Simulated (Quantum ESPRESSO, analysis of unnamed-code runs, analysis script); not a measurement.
## Where Te_O puts its levels in Li2O (Fm-3m) (Quantum ESPRESSO)

Aim: transition levels and formation energies of Te_O in Li2O (Fm-3m), from a cell of 81 host atoms with 1 O taken out and 1 Te put in.

Method: Quantum ESPRESSO plane-wave DFT, PBEsol, GBRV 1.5 PBEsol potentials, in Quantum ESPRESSO 7.5.

## (1) The structure

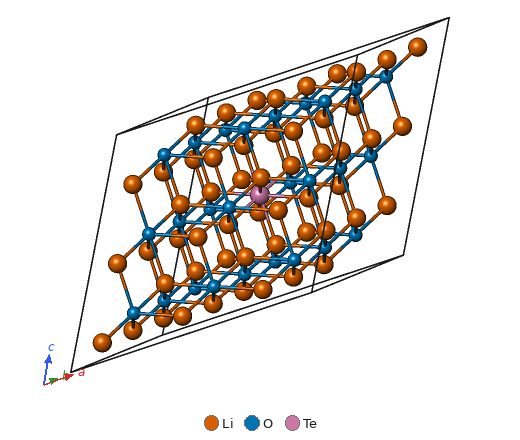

Start, viewed slightly off an axis; lithium orange, oxygen blue, tellurium pink.

The cell holds 81 atoms: 54 Li, 26 O and 1 Te. Cell: a = 9.719 Å, b = 9.719 Å, c = 9.719 Å, α = 60.0°, β = 60.0°, γ = 60.0°. It derives from Li2O (space group Fm-3m). Nearest the centre at fractional (0.667, 0.333, 0.667): Te72 at 0.00 Å, Li31 at 1.98 Å, Li44 at 1.98 Å, Li68 at 1.98 Å, Li34 at 1.98 Å, Li62 at 1.98 Å, Li58 at 1.98 Å, Li40 at 1.98 Å.

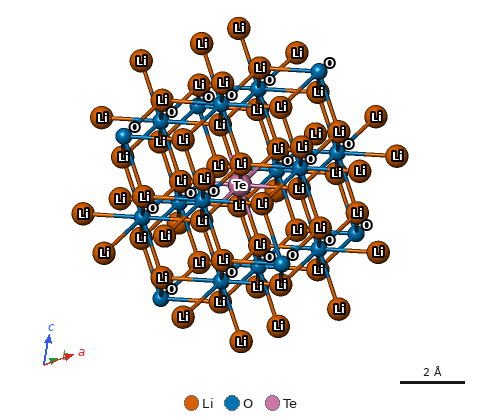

The atoms within 5 Å of the centre.

As a file:

```
CELL_PARAMETERS angstrom
0.00000 6.87259 6.87259
6.87259 0.00000 6.87259
6.87259 6.87259 0.00000
ATOMIC_POSITIONS crystal
Li 0.25000 0.25000 0.25000
Li 0.08333 0.08333 0.08333
O 0.00000 0.00000 0.00000
Li 0.25000 0.25000 0.58333
Li 0.08333 0.08333 0.41667
O 0.00000 0.00000 0.33333
Li 0.25000 0.25000 0.91667
Li 0.08333 0.08333 0.75000
O 0.00000 0.00000 0.66667
Li 0.25000 0.58333 0.25000
Li 0.08333 0.41667 0.08333
O 0.00000 0.33333 0.00000
Li 0.25000 0.58333 0.58333
Li 0.08333 0.41667 0.41667
O 0.00000 0.33333 0.33333
Li 0.25000 0.58333 0.91667
Li 0.08333 0.41667 0.75000
O 0.00000 0.33333 0.66667
Li 0.25000 0.91667 0.25000
Li 0.08333 0.75000 0.08333
O 0.00000 0.66667 0.00000
Li 0.25000 0.91667 0.58333
Li 0.08333 0.75000 0.41667
O 0.00000 0.66667 0.33333
Li 0.25000 0.91667 0.91667
Li 0.08333 0.75000 0.75000
O 0.00000 0.66667 0.66667
Li 0.58333 0.25000 0.25000
Li 0.41667 0.08333 0.08333
O 0.33333 0.00000 0.00000
Li 0.58333 0.25000 0.58333
Li 0.41667 0.08333 0.41667
O 0.33333 0.00000 0.33333
Li 0.58333 0.25000 0.91667
Li 0.41667 0.08333 0.75000
O 0.33333 0.00000 0.66667
Li 0.58333 0.58333 0.25000
Li 0.41667 0.41667 0.08333
O 0.33333 0.33333 0.00000
Li 0.58333 0.58333 0.58333
Li 0.41667 0.41667 0.41667
O 0.33333 0.33333 0.33333
Li 0.58333 0.58333 0.91667
Li 0.41667 0.41667 0.75000
O 0.33333 0.33333 0.66667
Li 0.58333 0.91667 0.25000
Li 0.41667 0.75000 0.08333
O 0.33333 0.66667 0.00000
Li 0.58333 0.91667 0.58333
Li 0.41667 0.75000 0.41667
O 0.33333 0.66667 0.33333
Li 0.58333 0.91667 0.91667
Li 0.41667 0.75000 0.75000
O 0.33333 0.66667 0.66667
Li 0.91667 0.25000 0.25000
Li 0.75000 0.08333 0.08333
O 0.66667 0.00000 0.00000
Li 0.91667 0.25000 0.58333
Li 0.75000 0.08333 0.41667
O 0.66667 0.00000 0.33333
Li 0.91667 0.25000 0.91667
Li 0.75000 0.08333 0.75000
O 0.66667 0.00000 0.66667
Li 0.91667 0.58333 0.25000
Li 0.75000 0.41667 0.08333
O 0.66667 0.33333 0.00000
Li 0.91667 0.58333 0.58333
Li 0.75000 0.41667 0.41667
O 0.66667 0.33333 0.33333
Li 0.91667 0.58333 0.91667
Li 0.75000 0.41667 0.75000
Te 0.66667 0.33333 0.66667
Li 0.91667 0.91667 0.25000
Li 0.75000 0.75000 0.08333
O 0.66667 0.66667 0.00000
Li 0.91667 0.91667 0.58333
Li 0.75000 0.75000 0.41667
O 0.66667 0.66667 0.33333
Li 0.91667 0.91667 0.91667
Li 0.75000 0.75000 0.75000
O 0.66667 0.66667 0.66667
```

Known beforehand: the electronic dielectric constant, 2.94, and the static one, 7.43, from a response run on this crystal (DFPT, PBEsol, ph.x of Quantum ESPRESSO) at that run's own cell.

The cell's shortest repeat is 9.7 Å.

## (2) Quantum ESPRESSO: the charge states

Each charge needs its own total energy at its own relaxed structure. These runs start from structures relaxed at a lower cutoff in the same cell. A uniform background keeps charged cells neutral.

Method: Quantum ESPRESSO plane-wave DFT, PBEsol, GBRV 1.5 PBEsol potentials. One state in full; the table below says how the others differ.

Input file pw.in:

```
&CONTROL
  calculation = 'relax'
  prefix = 'pwscf'
  outdir = './tmp'
  pseudo_dir = './pseudo'
  tprnfor = .true.
  disk_io = 'low'
  nstep = 70
  forc_conv_thr = 0.00097
  etot_conv_thr = 0.0001
/
&SYSTEM
  ibrav = 0
  nat = 81
  ntyp = 3
  ecutwfc = 40
  ecutrho = 324
  nbnd = 167
  occupations = 'fixed'
  nspin = 2
  starting_magnetization(1) = 0.1667
  starting_magnetization(2) = 0.0833
  starting_magnetization(3) = 0.0833
  tot_magnetization = 1
  tot_charge = -1
  nosym = .true.
/
&ELECTRONS
  conv_thr = 8d-08
  electron_maxstep = 100
  mixing_beta = 0.3
/
&IONS
  ion_dynamics = 'bfgs'
/
ATOMIC_SPECIES
Li     6.9400 li_pbesol_v1.4.uspp.F.UPF
O     15.9990 o_pbesol_v1.2.uspp.F.UPF
Te   127.6000 te_pbesol_v1.uspp.F.UPF
CELL_PARAMETERS angstrom
   0.0000000000    6.8725859232    6.8725859232
   6.8725859232    0.0000000000    6.8725859232
   6.8725859232    6.8725859232    0.0000000000
ATOMIC_POSITIONS crystal
Li     0.2489675229    0.2508810750    0.2498530504
Li     0.0841735919    0.0808699418    0.0843166727
[... 6 atom lines left out ...]
O      0.0087055055   -0.0087349762    0.6669993124
[... 5 atom lines left out ...]
O      0.0088431556    0.3334439816    0.3245055649
[... 2 atom lines left out ...]
O      0.0095124304    0.3329631302    0.6664544632
[... 12 atom lines left out ...]
Li     0.5669131816    0.2337190537    0.5677440977
[... 2 atom lines left out ...]
Li     0.5671500393    0.2344441022    0.9642320552
[... 5 atom lines left out ...]
Li     0.5672316865    0.6314023885    0.5666484649
[... 3 atom lines left out ...]
Li     0.3674201075    0.4337328603    0.7668829932
[... 13 atom lines left out ...]
Li     0.9612664335    0.2347893267    0.5686959150
[... 3 atom lines left out ...]
Li     0.7652324107    0.0375106078    0.7662273985
[... 5 atom lines left out ...]
Li     0.7657594631    0.4323728245    0.3703482399
[... 2 atom lines left out ...]
Li     0.7651825566    0.4328054776    0.7657578487
Te     0.6641407337    0.3345064127    0.6672873014
[... 8 atom lines left out ...]
O      0.6661694811    0.6772316864    0.6661250614
K_POINTS crystal
1
0.25 0.25 0.25 1.0
```

Input file pp_potential.in:

```
&INPUTPP
  prefix = 'pwscf'
  outdir = './tmp'
  filplot = 'potential.dat'
  plot_num = 11
/
&PLOT
  nfile = 1
  filepp(1) = 'potential.dat'
  iflag = 3
  output_format = 6
  fileout = 'potential.cube'
/
```

Command:

```sh
OMP_NUM_THREADS=1 mpirun -n 8 pw.x -in pw.in > pw.out
OMP_NUM_THREADS=1 mpirun -n 8 pp.x -in pp_potential.in > pp_potential.out
```

What it wrote:

```text
[shortened: banners, details of potentials and solvers, and blank lines are left out]
     Message from routine setup:
     the system is metallic, specify occupations
     one sub-group per band group will be used
     scalapack distributed-memory algorithm (size of sub-group:  2*  2 procs)
     bravais-lattice index     =            0
     lattice parameter (alat)  =      18.3668  a.u.
     unit-cell volume          =    4381.1400 (a.u.)^3
     number of atoms/cell      =           81
     number of atomic types    =            3
     number of electrons       =       325.00 (up: 163.00, down: 162.00)
     number of Kohn-Sham states=          167
     kinetic-energy cutoff     =      40.0000  Ry
     charge density cutoff     =     324.0000  Ry
     scf convergence threshold =      8.0E-08
     mixing beta               =       0.3000
     number of iterations used =            8  plain     mixing
     energy convergence thresh.=      1.0E-04
     force convergence thresh. =      9.7E-04
     Exchange-correlation= SLA  PW   PSX  PSC
                           (   1   4  10   8   0   0   0)
     nstep                     =           70
     crystal axes: (cart. coord. in units of alat)
               a(1) = (   0.000000   0.707107   0.707107 )
               a(2) = (   0.707107   0.000000   0.707107 )
               a(3) = (   0.707107   0.707107   0.000000 )
     PseudoPot. # 1 for Li read from file:
     li_pbesol_v1.4.uspp.F.UPF
     Pseudo is Ultrasoft, Zval =  3.0
     PseudoPot. # 2 for O  read from file:
     o_pbesol_v1.2.uspp.F.UPF
     Pseudo is Ultrasoft + core correction, Zval =  6.0
[...]
number of scf cycles    =   1
     number of bfgs steps    =   0
     energy             new  =   -1646.4483931606 Ry
     new trust radius        =       0.0011732539 bohr
[...]
ATOMIC_POSITIONS (crystal)
Li               0.2489497994        0.2509226562        0.2498169024
[...]
Self-consistent Calculation
     iteration #  1     ecut=    40.00 Ry     beta= 0.30
     total energy              =   -1646.44842975 Ry
     estimated scf accuracy    <       0.00000445 Ry
     total magnetization       =     1.00 Bohr mag/cell
[...]
iteration #  4     ecut=    40.00 Ry     beta= 0.30
[...]
k = 0.1768 0.1768 0.1768 ( 18717 PWs)   bands (ev):
   -39.2488 -39.1941 -39.1743 -39.1737 -39.1422 -39.1398 -39.1394 -39.1320
[...]
k = 0.1768 0.1768 0.1768 ( 18717 PWs)   bands (ev):
   -39.2442 -39.1894 -39.1696 -39.1689 -39.1364 -39.1341 -39.1337 -39.1258
[...]
highest occupied, lowest unoccupied level (ev):     8.3922    8.5407
!    total energy              =   -1646.44843015 Ry
     estimated scf accuracy    <       0.00000002 Ry
[...]
total magnetization       =     1.00 Bohr mag/cell
     absolute magnetization    =     1.15 Bohr mag/cell
     convergence has been achieved in   4 iterations
     Forces acting on atoms (cartesian axes, Ry/au):
     atom    1 type  1   force =     0.00005529   -0.00056852    0.00028505
[...]
Total force =     0.004946     Total SCF correction =     0.000183
[...]
bfgs converged in   2 scf cycles and   1 bfgs steps
[...]
End of BFGS Geometry Optimization
     Final energy             =   -1646.4484301498 Ry
[...]
ATOMIC_POSITIONS (crystal)
Li               0.2489497994        0.2509226562        0.2498169024
[...]
JOB DONE.
```

Wall time 2.3 min (8 MPI ranks of Arm Neoverse V2, shared host); peak memory 2 GiB.

The runs, on 8 MPI ranks of Arm Neoverse V2, shared host:

```tsv
charge	moment held (μB)	k-points	occupations	outcome	force calls	largest force component (eV/Å)	time
0	no spin	one point at (¼, ¼, ¼)	fixed	converged	2	0.021	57 s
−1	1	one point at (¼, ¼, ¼)	fixed	converged	2	0.020	2.3 min
+1	1	one point at (¼, ¼, ¼)	0.01 eV wide	converged	2	0.024	2.1 min
```

## (3) Corrections and levels

A charged cell interacts with its periodic copies and the background. The energy of a point charge, screened by the host's static dielectric constant, removes the leading part. The potential at far atoms (Gaussian weight of 0.7 Å), less the host's and less the model's, gives a shift, which enters times the charge.

The host is the defect-free supercell at the same k-points; band edges come from the unit cell, dense mesh. Chemical potentials: Li (bcc), O (O2 molecule) and Te (trigonal tellurium), in the same program.

Quantum ESPRESSO, by state, in eV:

```tsv
charge	moment (μB)	energy over the host, electrons at the valence top	point-charge term	shift at far sites	its spread	correction
0	0	84.413	0.000	0.217	0.137	0.000
−1	1	90.080	0.323	0.344	0.160	-0.020
+1	1	82.883	0.323	0.188	0.138	0.511
```

Potentials at atomic sites for charge −1, some of the atoms:

```tsv
atom	distance from the model charge, at the starting site (Å)	potential less the host's (eV)	point-charge model (eV)
Li58	2.338	0.734	0.217
Li40	2.365	0.740	0.208
O18	3.329	0.336	0.007
O66	3.337	0.342	0.006
Li5	3.838	0.131	-0.051
Li59	3.842	0.151	-0.052
Li8	3.845	0.136	-0.052
Li35	3.846	0.152	-0.052
Li56	3.850	0.140	-0.052
O51	4.610	-0.088	-0.110
Li22	4.987	0.357	-0.090
Li49	4.988	0.393	-0.090
Li46	4.991	0.361	-0.090
O12	5.606	0.268	-0.109
Li32	5.941	0.385	-0.113
Li19	5.956	-0.045	-0.134
```

Levels between the charges obtained, the lowest state of each, in eV from the valence top:

```tsv
level	corrected	uncorrected
(+1/0)	1.019	1.530
(0/−1)	5.647	5.667
```

Limit set by the element alone; other compounds of these elements are not counted. Chemical potentials from the elements' reference states: Li 0.00 eV, O -5.64 eV, Te 0.00 eV. Formation energies (Li-rich), with the Fermi level at the valence top and at the conduction bottom (gap 4.89 eV):

```tsv
charge	at valence top (eV)	at conduction bottom (eV)	correction included (eV)
+1	0.97	5.86	0.51
0	1.99	1.99	0.00
−1	7.64	2.75	-0.02
```

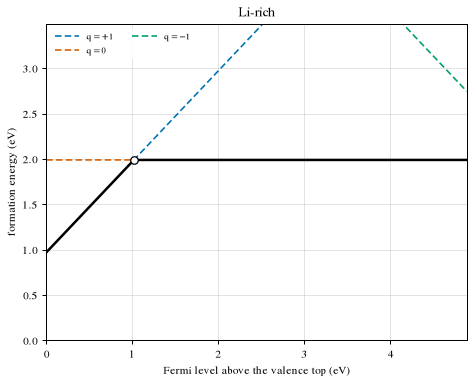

Formation energy against Fermi level; the thick line follows the lowest charge state and circles mark the transition levels.

Limit set by the element alone; other compounds of these elements are not counted. Chemical potentials from the elements' reference states: O 0.00 eV, Li -2.82 eV, Te 0.00 eV. Formation energy by charge state (O-rich; gap 4.89 eV):

```tsv
charge	at valence top (eV)	at conduction bottom (eV)	correction included (eV)
+1	6.61	11.50	0.51
0	7.63	7.63	0.00
−1	13.28	8.39	-0.02
```

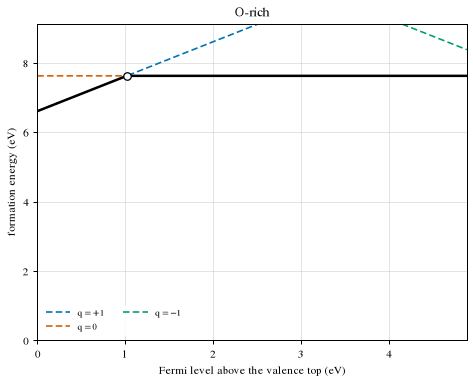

Formation energy against Fermi level; the thick line follows the lowest charge state and circles mark the transition levels.

## (4) Results

```json
{
  "gap of the host": "4.89 eV",
  "level (plus 1/0)": "1.02 eV above the valence top",
  "formation energy at charge plus 1, Fermi level at the valence top, the exchanged atoms from their elements": "6.61 eV",
  "formation energy at charge 0, Fermi level at the valence top, the exchanged atoms from their elements": "7.63 eV"
}
```

What this shows: With Quantum ESPRESSO, Te_O has (+1/0) at 1.02 eV above the valence top, in a gap of 4.89 eV (charges −1 to +1 were run). The largest correction, 0.511 eV at charge +1, is 0.323 eV from the point charge and 0.188 eV from the shift. Of the steps between neighbouring charges, (0/−1) (5.65 eV) lies outside the gap. Where such a step puts a carrier into a host band, it costs more at these k-points than at the band edge (no band-filling term is applied), and its value means little; where the carrier stays bound, the too small gap or a large relaxation puts the step outside. At charge −1 the highest filled level, taken at these k-points, reaches the height of the host's conduction bottom or passes it, so a bound state there is at best a resonance with the band. The potential shift scatters over the far sites; times the charge that is up to 0.16 eV, a measure of how far the corrections hold. The foreign element is taken from its own standard phase; compounds that it forms with the host's elements would lower its chemical potential, for oxides and fluorides by several eV, and raise these energies as much. The elemental reference is the O2 molecule, taken at 0 K, with no correction of the binding and no zero-point energy. What this leaves open: one k-point off the zone centre stands for the whole zone; PBEsol makes the gap too small and tends to spread out bound carriers; spin–orbit coupling, which can matter with heavy atoms, is left out.

[Logs are printed without paths, hosts, clocks, repeated set-up lines and the standing remarks that a program may print on its own settings, such as how far it seeks lower states.]

[Hosts, paths, dates, database ids (printed as entryN), source tags and the programs' standing remarks are cut or masked in the printed files.]

[Where a table of states has a column of steps, it counts the stored structures, which are thinned; the runs took as many ionic steps or more.]

[For some hosts the program warned that the k-mesh of the response run may be too coarse for force constants and the static dielectric constant; such warnings are not shown here.]
